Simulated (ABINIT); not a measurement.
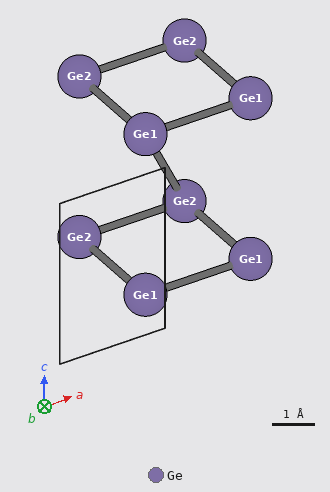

Figure 1. The structure (ball-and-stick view of the reduced cell, repeated 2 × 1 × 2, along the b axis; atoms are numbered from 1 in the order of the input). An atom can appear more than once, as a periodic image.

## Single-point calculation of Ge

Ge (P-1, 2 atoms in the cell), computed with Kohn-Sham DFT of a periodic cell, BLYP, unnamed-code NC PBE, no spin polarisation (ABINIT 10.8.3).

The structure derives from a Materials Project entry.

## Input
```
pp_dirpath "./"
pseudos "Ge.upf"

acell 3*1.0
rprim
    -4.7901514800     5.0055726993     2.6843049374
     4.7635592540    -5.0523075161     2.7243293367
     4.7280399618     4.9938261617    -2.7705199124
ntypat 1
znucl 32
natom 2
typat 1 1
xred
     0.3140570000     0.0640570000     0.2500000000
     0.6859430000     0.9359430000     0.7500000000
chkprim 0
chksymtnons 0
tolsym 1.0e-6

ecut 35.0

kptopt 1
ngkpt 8 8 8
nshiftk 1
shiftk 0.0 0.0 0.0

ixc -106131

nband 18
occopt 3
tsmear 0.05 eV

nstep 100
tolvrs 1.0e-10

iomode 3
prtwf 0
prtden 0
prteig 0
prtebands 0
```

Hardware: 4 threads of Arm Neoverse V1, 24 GiB of memory available, shared host.

Launch command:
```bash
mpirun --bind-to none -np 4 abinit run.abi > log 2>&1
```

## Output
```
.Version 10.8.3 of ABINIT
 Symmetries : space group P-1 (#  2); Bravais aP (primitive triclinic)
================================================================================
 Values of the parameters that define the memory need of the present run
     intxc =       0    ionmov =       0      iscf =       7    lmnmax =       6
     lnmax =       6     mgfft =      40  mpssoang =       3    mqgrid =    3001
     natom =       2  nloc_mem =       1    nspden =       1   nspinor =       1
    nsppol =       1      nsym =       2    n1xccc =    2501    ntypat =       1
    occopt =       3   xclevel =       2
       mpw =        2557          nfft =       64000          nkpt =         260
================================================================================
================================================================================

--------------------------------------------------------------------------------
------------- Echo of variables that govern the present computation ------------
--------------------------------------------------------------------------------
 -outvars: echo values of preprocessed input variables --------
            acell      1.0000000000E+00  1.0000000000E+00  1.0000000000E+00 Bohr
              amu      7.26100000E+01
          chkprim           0
      chksymtnons           0
             ecut      3.50000000E+01 Hartree
                       outvar_i_n : Printing only first  50 k-points.
              ixc     -106131
                       outvar_i_n : Printing only first  50 k-points.
         kptrlatt        8    0    0      0    8    0      0    0    8
          kptrlen      4.32712124E+01
            natom           2
            nband          18
            ngfft          40      40      40
             nkpt         260
            nstep         100
             nsym           2
           ntypat           1
                       prtocc : prtvol=0, do not print more k-points.
           occopt           3
           prtden           0
        prtebands           0
           prteig           0
            prtwf           0
            rprim     -4.7901514800E+00  5.0055726993E+00  2.6843049374E+00
                       4.7635592540E+00 -5.0523075161E+00  2.7243293367E+00
                       4.7280399618E+00  4.9938261617E+00 -2.7705199124E+00
          spgroup           2
           tolsym      1.00000000E-06
           tolvrs      1.00000000E-10
           tsmear      1.83746611E-03 Hartree
            typat      1  1
                       outvars : Printing only first  50 k-points.
           xangst     -9.1184100884E-03  1.3212793054E+00  1.7193345506E-01
                       2.4970174084E+00  1.2966086928E+00  1.2240965440E+00
            xcart     -1.7231297771E-02  2.4968560231E+00  3.2490714195E-01
                       4.7186790336E+00  2.4502353218E+00  2.3132072198E+00
             xred      3.1405700000E-01  6.4057000000E-02  2.5000000000E-01
                       6.8594300000E-01  9.3594300000E-01  7.5000000000E-01
            znucl       32.00000

================================================================================

 chkinp: Checking input parameters for consistency.

================================================================================
== DATASET  1 ==================================================================

--- !DatasetInfo
iteration_state: {dtset: 1, }
dimensions: {natom: 2, nkpt: 260, mband: 18, nsppol: 1, nspinor: 1, nspden: 1, mpw: 2557, }
cutoff_energies: {ecut:  35.0, pawecutdg:  -1.0, }
electrons: {nelect:   2.80000000E+01, charge:   0.00000000E+00, occopt:   3.00000000E+00, tsmear:   1.83746611E-03, }
meta: {optdriver: 0, ionmov: 0, optcell: 0, iscf: 7, paral_kgb: 0, }
...

 Real(R)+Recip(G) space primitive vectors, cartesian coordinates (Bohr,Bohr^-1):
 R(1)= -4.7901515  5.0055727  2.6843049  G(1)=  0.0015302  0.1016173  0.1857751
 R(2)=  4.7635593 -5.0523075  2.7243293  G(2)=  0.1062726  0.0022589  0.1854316
 R(3)=  4.7280400  4.9938262 -2.7705199  G(3)=  0.1059834  0.1006763  0.0013910
 Unit cell volume ucvol=  2.5663229E+02 bohr^3
 Angles (23,13,12)=  1.00687310E+02  9.52995027E+01  1.37397716E+02 degrees

 getcut: wavevector=  0.0000  0.0000  0.0000  ngfft=  40  40  40
         ecut(hartree)=     35.000   => boxcut(ratio)=   2.01490

--- Pseudopotential description ------------------------------------------------
- pspini: atom type   1  psp file is ./Ge.upf
12 -101130 2 -1 1560                          pspcod,pspxc,lmax,lloc,mmax
     nproj     2     2     2

   1.15025166E+03                                ecore*ucvol(ha*bohr**3)
--------------------------------------------------------------------------------

================================================================================

--- !BeginCycle
iteration_state: {dtset: 1, }
solver: {iscf: 7, nstep: 100, nline: 4, wfoptalg: 0, }
tolerances: {tolvrs: 1.00E-10, }
...

     iter   Etot(hartree)      deltaE(h)  residm     vres2
 ETOT  1  -177.21261360180    -1.772E+02 1.014E+00 2.515E+01
 ETOT  2  -178.32146339423    -1.109E+00 1.953E-01 1.790E+01
 ETOT  3  -178.32460796132    -3.145E-03 4.018E-02 2.179E+00
 ETOT  4  -178.32494904488    -3.411E-04 3.980E-02 1.727E-02
 ETOT  5  -178.32494873381     3.111E-07 1.613E-03 2.039E-02
 ETOT  6  -178.32495180430    -3.070E-06 3.390E-04 2.560E-03
 ETOT  7  -178.32495222591    -4.216E-07 6.899E-04 1.210E-05
 ETOT  8  -178.32495222771    -1.793E-09 3.066E-04 4.412E-07
 ETOT  9  -178.32495222780    -9.413E-11 3.176E-04 2.055E-09
 ETOT 10  -178.32495222780    -1.620E-12 2.169E-04 3.712E-11

 At SCF step   10       vres2   =  3.71E-11 < tolvrs=  1.00E-10 =>converged.

 Cartesian components of stress tensor (hartree/bohr^3)
  sigma(1 1)= -1.21682929E-04  sigma(3 2)= -1.68665841E-05
  sigma(2 2)= -1.10380823E-04  sigma(3 1)= -8.64149316E-06
  sigma(3 3)= -1.89791468E-04  sigma(2 1)= -2.34202226E-05

--- !ResultsGS
iteration_state: {dtset: 1, }
comment   : Summary of ground state results
lattice_vectors:
- [ -4.7901515,   5.0055727,   2.6843049, ]
- [  4.7635593,  -5.0523075,   2.7243293, ]
- [  4.7280400,   4.9938262,  -2.7705199, ]
lattice_lengths: [   7.43013,    7.45917,    7.41407, ]
lattice_angles: [100.687,  95.300, 137.398, ] # degrees, (23, 13, 12)
lattice_volume:   2.5663229E+02
convergence: {deltae: -1.620E-12, res2:  3.712E-11, residm:  2.169E-04, diffor: null, }
etotal    :  -1.78324952E+02
entropy   :   0.00000000E+00
fermie    :   2.93575057E-01
cartesian_stress_tensor: # hartree/bohr^3
- [ -1.21682929E-04,  -2.34202226E-05,  -8.64149316E-06, ]
- [ -2.34202226E-05,  -1.10380823E-04,  -1.68665841E-05, ]
- [ -8.64149316E-06,  -1.68665841E-05,  -1.89791468E-04, ]
pressure_GPa:   4.1371E+00
xred      :
- [  3.1406E-01,   6.4057E-02,   2.5000E-01, Ge]
- [  6.8594E-01,   9.3594E-01,   7.5000E-01, Ge]
cartesian_forces: # hartree/bohr
- [ -2.54032371E-04,   2.27978569E-04,   7.23420110E-04, ]
- [  2.54032371E-04,  -2.27978569E-04,  -7.23420110E-04, ]
force_length_stats: {min:   7.99902074E-04, max:   7.99902074E-04, mean:   7.99902074E-04, }
...

 Integrated electronic density in atomic spheres:
 ------------------------------------------------
 Atom  Sphere_radius  Integrated_density
    1        2.00000         11.52909189
    2        2.00000         11.52909189
================================================================================

 ----iterations are completed or convergence reached----

 Mean square residual over all n,k,spin=   13.434E-08; max=  21.691E-05
 reduced coordinates (array xred) for    2 atoms
       0.314057000000      0.064057000000      0.250000000000
       0.685943000000      0.935943000000      0.750000000000
 rms dE/dt=  2.7637E-03; max dE/dt=  4.2999E-03; dE/dt below (all hartree)
    1      -0.004299897008      0.000391081460      0.002066839679
    2       0.004299897008     -0.000391081460     -0.002066839679

 cartesian coordinates (angstrom) at end:
    1     -0.00911841008845     1.32127930542888     0.17193345506082
    2      2.49701740843750     1.29660869277167     1.22409654395965

 cartesian forces (hartree/bohr) at end:
    1     -0.00025403237083     0.00022797856867     0.00072342010954
    2      0.00025403237083    -0.00022797856867    -0.00072342010954
 frms,max,avg= 4.6182368E-04 7.2342011E-04   0.000E+00  0.000E+00  0.000E+00 h/b

 cartesian forces (eV/Angstrom) at end:
    1     -0.01306286972278     0.01172312934950     0.03719975771154
    2      0.01306286972278    -0.01172312934950    -0.03719975771154
 frms,max,avg= 2.3747928E-02 3.7199758E-02   0.000E+00  0.000E+00  0.000E+00 e/A
 length scales=  1.000000000000  1.000000000000  1.000000000000 bohr
              =  0.529177210544  0.529177210544  0.529177210544 angstroms
 Fermi (or HOMO) energy (hartree) =   0.29358   Average Vxc (hartree)=  -0.39395
 Eigenvalues (hartree) for nkpt= 260  k points:
 kpt#   1, nband= 18, wtk=  0.00195, kpt=  0.0000  0.0000  0.0000 (reduced coord)
  -0.61285   -0.60981   -0.60973   -0.60967   -0.60815   -0.60694   -0.60472   -0.60458
  -0.60386   -0.60120   -0.18690    0.14137    0.20815    0.22302    0.43876    0.54864
   0.55545    0.57740
      occupation numbers for kpt#   1
   2.00000    2.00000    2.00000    2.00000    2.00000    2.00000    2.00000    2.00000
   2.00000    2.00000    2.00000    2.00000    2.00000    2.00000    0.00000    0.00000
   0.00000    0.00000
 prteigrs : prtvol=0 or 1, do not print more k-points.

--- !EnergyTerms
iteration_state     : {dtset: 1, }
comment             : Components of total free energy in Hartree
kinetic             :  1.33658943165061E+02
hartree             :  4.56980301616100E+01
xc                  : -4.33196267130595E+01
Ewald energy        : -1.11111996345333E+02
psp_core            :  4.48210021408588E+00
local_psp           : -1.38899800959633E+02
non_local_psp       : -6.88323376877262E+01
internal            : -1.78324688164995E+02
'-kT*entropy'       : -2.64062808805321E-04
total_energy        : -1.78324952227804E+02
total_energy_eV     : -4.85246915236687E+03
band_energy         : -1.13617406560104E+01
...

 Cartesian components of stress tensor (hartree/bohr^3)
  sigma(1 1)= -1.21682929E-04  sigma(3 2)= -1.68665841E-05
  sigma(2 2)= -1.10380823E-04  sigma(3 1)= -8.64149316E-06
  sigma(3 3)= -1.89791468E-04  sigma(2 1)= -2.34202226E-05

-Cartesian components of stress tensor (GPa)         [Pressure=  4.1371E+00 GPa]
- sigma(1 1)= -3.58003538E+00  sigma(3 2)= -4.96232037E-01
- sigma(2 2)= -3.24751595E+00  sigma(3 1)= -2.54241506E-01
- sigma(3 3)= -5.58385776E+00  sigma(2 1)= -6.89046738E-01

== END DATASET(S) ==============================================================
================================================================================

 -outvars: echo values of variables after computation  --------
            acell      1.0000000000E+00  1.0000000000E+00  1.0000000000E+00 Bohr
           etotal     -1.7832495223E+02
            fcart     -2.5403237083E-04  2.2797856867E-04  7.2342010954E-04
                       2.5403237083E-04 -2.2797856867E-04 -7.2342010954E-04
            rprim     -4.7901514800E+00  5.0055726993E+00  2.6843049374E+00
                       4.7635592540E+00 -5.0523075161E+00  2.7243293367E+00
                       4.7280399618E+00  4.9938261617E+00 -2.7705199124E+00
           strten     -1.2168292926E-04 -1.1038082347E-04 -1.8979146767E-04
                      -1.6866584128E-05 -8.6414931552E-06 -2.3420222598E-05
           xangst     -9.1184100884E-03  1.3212793054E+00  1.7193345506E-01
                       2.4970174084E+00  1.2966086928E+00  1.2240965440E+00
             xred      3.1405700000E-01  6.4057000000E-02  2.5000000000E-01
                       6.8594300000E-01  9.3594300000E-01  7.5000000000E-01
 Calculation completed.
```

## Results in brief

```csv
quantity,value
outcome,converged
space group (tolerance 0.01 Å),P-1 (2)
electrons treated,28
free energy,−4852.4692 eV
Fermi energy,7.989 eV
gap on the k-point mesh,none (metallic)
pressure,4.14 GPa
largest force (length of the vector),0.041 eV/Å
wall time,97 s (CPU time 6.5 min)
peak memory,0.44 GiB
```

## Notes

Points of doubt noted for this run: cutoff too low for stress.
